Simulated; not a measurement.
# The Li-Mg system: small convex hull

Aim: a small convex hull, for the Li-Mg system, run from a script.

Program: an electronic-structure code, driven from Python. Level of theory: DFT PBEsol, plane waves, PAW. These are calculated values, not measurements.

**1. The system**

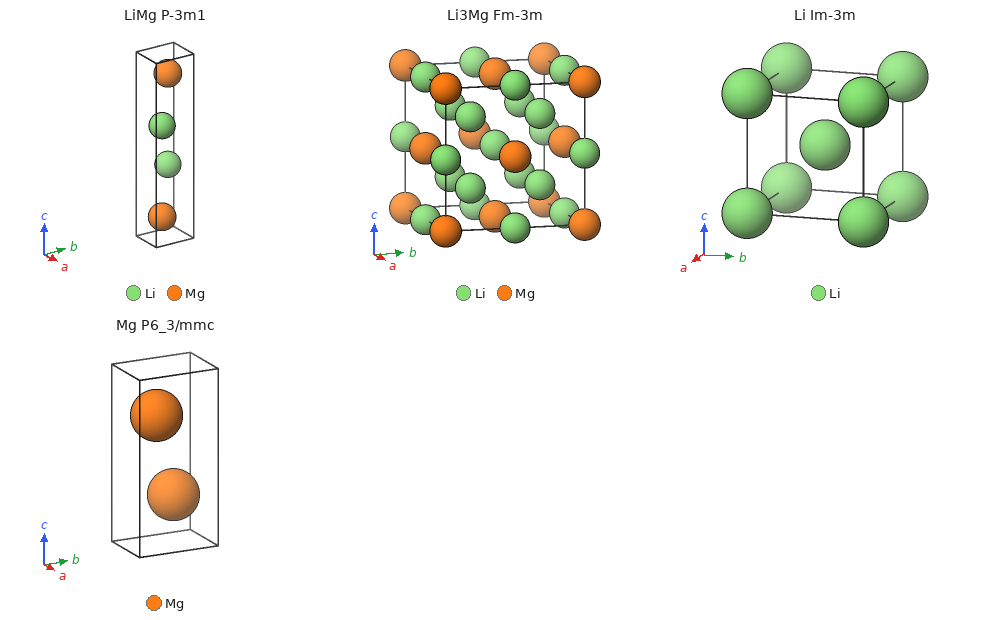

The starting structures, one conventional cell each, each at its own scale.

The script holds or builds the structure itself.

**2. Script**

Contents of hull.py:

```python
"""Stability of Li-Mg compounds against each other, after relaxing cells and atoms."""

from collections import Counter
import warnings

import dft as az
import numpy as np
import pandas as pd
from scipy.spatial import ConvexHull

PHASES = {
    "LiMg P-3m1": (
        [(3.13622, 0.0, 0.0), (-1.56811, 2.716046, 0.0), (0.0, 0.0, 10.117225)],
        [
            ("Li", (2 / 3, 1 / 3, 0.624386)),
            ("Li", (1 / 3, 2 / 3, 0.375614)),
            ("Mg", (1 / 3, 2 / 3, 0.870779)),
            ("Mg", (2 / 3, 1 / 3, 0.129221)),
        ],
    ),
    "Li3Mg Fm-3m": (
        [(0.0, 3.428878, 3.428878), (3.428878, 0.0, 3.428878), (3.428878, 3.428878, 0.0)],
        [
            ("Li", (0.25, 0.25, 0.25)),
            ("Li", (0.5, 0.5, 0.5)),
            ("Li", (0.75, 0.75, 0.75)),
            ("Mg", (0.0, 0.0, 0.0)),
        ],
    ),
    "Li": (
        [(-1.75465, 1.75465, 1.75465), (1.75465, -1.75465, 1.75465), (1.75465, 1.75465, -1.75465)],
        [
            ("Li", (0.0, 0.0, 0.0)),
        ],
    ),
    "Mg": (
        [(3.2093, 0.0, 0.0), (-1.60465, 2.779335, 0.0), (0.0, 0.0, 5.2103)],
        [
            ("Mg", (1 / 3, 2 / 3, 0.25)),
            ("Mg", (2 / 3, 1 / 3, 0.75)),
        ],
    ),
}


def build(vectors, sites):
    crystal = az.Crystal(lattice=az.Lattice.of(vectors))
    for symbol, position in sites:
        crystal = crystal.atom(symbol, position)
    return crystal


def run_phase(name, crystal):
    calc = (
        crystal.calculation()
        .functional("pbesol")
        .scf(tolerance=1e-09)
        .basis(460)
        .kpoints(spacing=0.16)
        .occupations("fermi_dirac", width=0.05)
    )
    calc = calc.relax(force_tolerance=0.03, max_steps=40, cell=True)
    return calc.run()


def counts(outcome):
    return Counter(site.symbol for site in outcome.lattice.sites)

def formation_energy(outcome, mu):
    n = counts(outcome)
    return (outcome.report["energy_sigma0_ev"] - sum(k * mu[element] for element, k in n.items())) / sum(n.values())

warnings.simplefilter("ignore", az.DeckWarning)

phases = {name: build(*cell) for name, cell in PHASES.items()}

done = {}
for name, crystal in phases.items():
    done[name] = run_phase(name, crystal)
    print(f"{name}: {done[name].report['energy_sigma0_ev']:.4f} eV, {len(done[name].lattice.sites)} atoms")

# chemical potentials of the elements at zero temperature
references = {"Li": "Li", "Mg": "Mg"}
mu = {element: done[name].report["energy_sigma0_ev"] / len(done[name].lattice.sites) for element, name in references.items()}
points = sorted((counts(o)["Mg"] / len(o.lattice.sites), formation_energy(o, mu), name) for name, o in done.items())

xy = np.array([(x, e) for x, e, _ in points] + [(0.5, 10.0)])
hull = sorted(tuple(xy[i]) for i in ConvexHull(xy).vertices if xy[i, 1] < 5)
rows = [(name, x, e, e - np.interp(x, *zip(*hull))) for x, e, name in points]
print(pd.DataFrame(rows, columns=["phase", "x(Mg)", "E_form (eV/atom)", "above hull (eV/atom)"]).round(4).to_string(index=False))
print("on the hull of these phases:", ", ".join(row[0] for row in rows if row[3] < 1e-6))
```

**3. The run**

On the command line:

```
$ python hull.py
```

Output:

```text
LiMg P-3m1: -4230.1826 eV, 4 atoms
Li3Mg Fm-3m: -2521.1521 eV, 4 atoms
Li: -202.9979 eV, 1 atoms
Mg: -3824.1022 eV, 2 atoms
      phase  x(Mg)  E_form (eV/atom)  above hull (eV/atom)
         Li   0.00            0.0000                   0.0
Li3Mg Fm-3m   0.25           -0.0268                   0.0
 LiMg P-3m1   0.50           -0.0212                   0.0
         Mg   1.00            0.0000                   0.0
on the hull of these phases: Li, Li3Mg Fm-3m, LiMg P-3m1, Mg
```

It took 42 s on 1 thread of Arm Neoverse V2, shared host; peak memory 0.58 GiB.

**4. The engine's runs**

The 4 runs, in the order started:

```csv
run,system,space group at the end,energy (eV/atom),from the elements (meV/atom),final volume (Å³/atom),pressure (GPa),SCF cycles in all,CPU time (s)
1,LiMg (4 atoms),P-3m1,-1057.5456,-21.2,21.25,0.01,27,20
2,Li3Mg (4 atoms),Fm-3m,-630.2880,-26.8,20.06,-0.02,16,6.8
3,Li (1 atom),Im-3m,-202.9979,0.0,20.19,0.04,18,3.5
4,Mg (2 atoms),P6_3/mmc,-1912.0511,0.0,22.49,0.03,18,11
```

Energies are extrapolated to zero smearing width, as in the script. Totals carry meaning only in balanced differences at one level of theory.

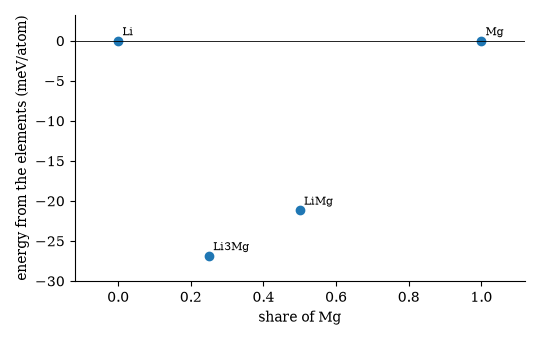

Energy from the elements against composition.

**5. How the relaxation of run 2 went**

Relaxation path:

```
step  energy from step 1 (eV/cell)  largest force component (eV/Å)  pressure (GPa)  volume (Å³)
   1                        0.0000                          0.0000           -0.12        80.63
   2                       -0.0002                          0.0000           -0.02        80.23
   3                       -0.0002                          0.0000           -0.02        80.23
```

Step 1 is the start. Step 3 repeats the geometry before it on a plane-wave basis chosen anew for that cell, so its energy need not be comparable with the rows above.

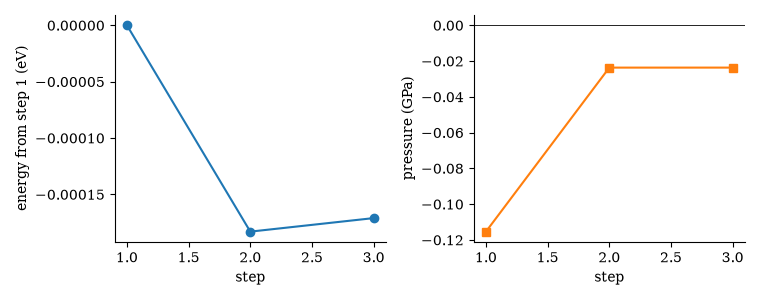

Energy and pressure along the relaxation.

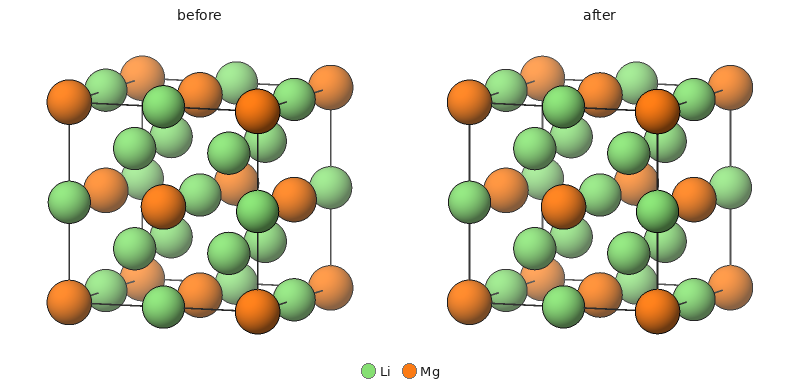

The structure before (left) and after (right) the relaxation, drawn at the same scale. The change is too small to see at this scale.

Lengths and angles in the start's conventional setting:

|  | before | after | change |
| --- | --- | --- | --- |
| a (Å) | 6.858 | 6.847 | -0.2 % |
| b (Å) | 6.858 | 6.847 | -0.2 % |
| c (Å) | 6.858 | 6.847 | -0.2 % |
| volume (Å³/atom) | 20.16 | 20.06 | -0.5 % |
| shortest distance (Å) | 2.969 | 2.965 | -0.2 % |
| space group (0.01 Å) | Fm-3m | Fm-3m | same |

Forces and stress were held to the start's 48 operations: a distortion of lower symmetry was not tested.

**6. How the relaxation of run 3 went**

Relaxation path:

| step | energy from step 1 (eV/cell) | largest force component (eV/Å) | pressure (GPa) | volume (Å³) |
| --- | --- | --- | --- | --- |
| 1 | 0.0000 | 0.0000 | -0.80 | 21.61 |
| 2 | -0.0024 | 0.0000 | -0.49 | 21.03 |
| 3 | -0.0036 | 0.0000 | 0.04 | 20.19 |
| 4 | -0.0035 | 0.0000 | 0.04 | 20.19 |

Step 1 is the start. Step 4 repeats the geometry before it on a plane-wave basis chosen anew for that cell, so its energy need not be comparable with the rows above.

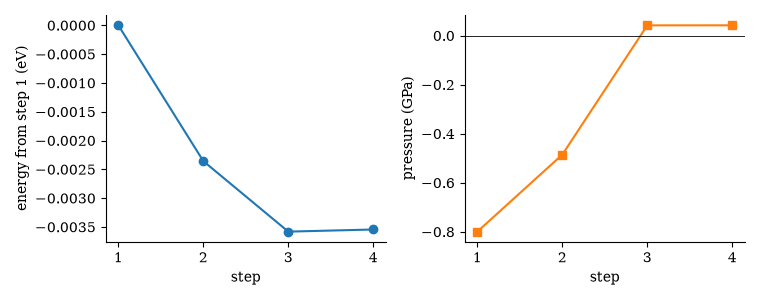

Energy and pressure along the relaxation.

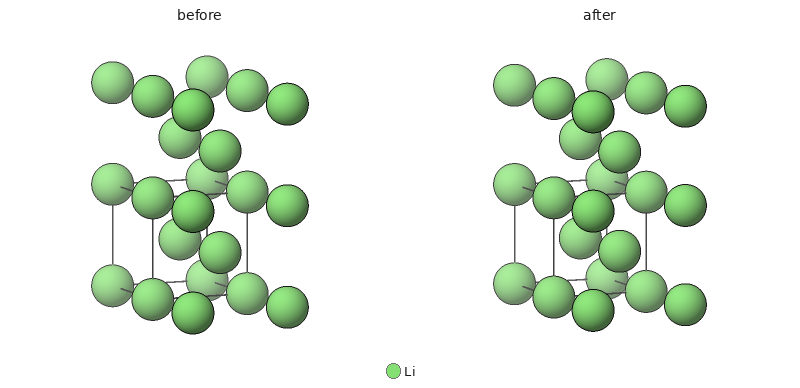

Before and after, at one scale. The change is too small to see at this scale.

Lengths and angles in the start's conventional setting:

|  | before | after | change |
| --- | --- | --- | --- |
| a (Å) | 3.509 | 3.431 | -2.2 % |
| b (Å) | 3.509 | 3.431 | -2.2 % |
| c (Å) | 3.509 | 3.431 | -2.2 % |
| volume (Å³/atom) | 21.61 | 20.19 | -6.6 % |
| shortest distance (Å) | 3.039 | 2.971 | -2.2 % |
| space group (0.01 Å) | Im-3m | Im-3m | same |

Forces and stress were held to the start's 48 operations: a distortion of lower symmetry was not tested.

**7. Results**

| quantity | value |
| --- | --- |
| on the hull of these phases | Li, Li3Mg Fm-3m, LiMg P-3m1, Mg |
| runs compared | 4 |
| energy of LiMg (run 1) from the elements | -21 meV/atom |
| energy of Li3Mg (run 2) from the elements | -27 meV/atom |

In words: Among these few phases the hull runs through Li, Li3Mg Fm-3m, LiMg P-3m1, Mg; other phases, not tried, may lie lower. Li3Mg lies 27 meV/atom below its elements, the most of the cells tried. In run 2, the volume shrank by 0.5 % over 1 move, and the space group stayed Fm-3m. In run 3, the volume shrank by 6.6 % over 2 moves, and the space group stayed Im-3m. What to keep in mind:
- The program warned that this SCF threshold is loose for forces or stresses.
- Differences under 10 to 15 meV an atom lie within the error of mesh and functional, so such verdicts may flip; only the cells listed enter the hull. Whether this is the phase that is stable at ambient conditions was not tested.
